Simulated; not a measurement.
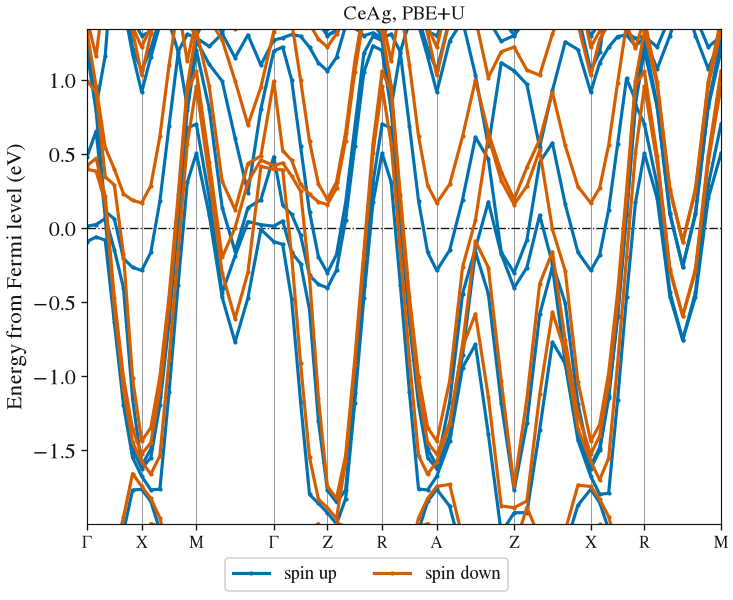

What does this figure show?

Band structure of CeAg, space group P4/mmm, 4 atoms in the cell, a database entry, rescaled. Level of theory: DFT with PBE, PAW plane waves, U = 7.14 eV, J = 0.49 eV on Ce f, spin-polarised, 5×6×5 k mesh, 420 eV cutoff. Energies are counted from the Fermi level. The path runs straight from each named point to the next. The path has few k points, so lines between them are rough.

A metal: bands cross the Fermi level along this path. At Z the nearest levels lie 0.30 eV below and 0.16 eV above the Fermi level.

The run may have settled in a state above the lowest, so this need not be the ground state.

Time and hardware: the run behind this (4 atoms in its input) took 6.3 min of wall time on one thread (processor not recorded). The program was a development build.
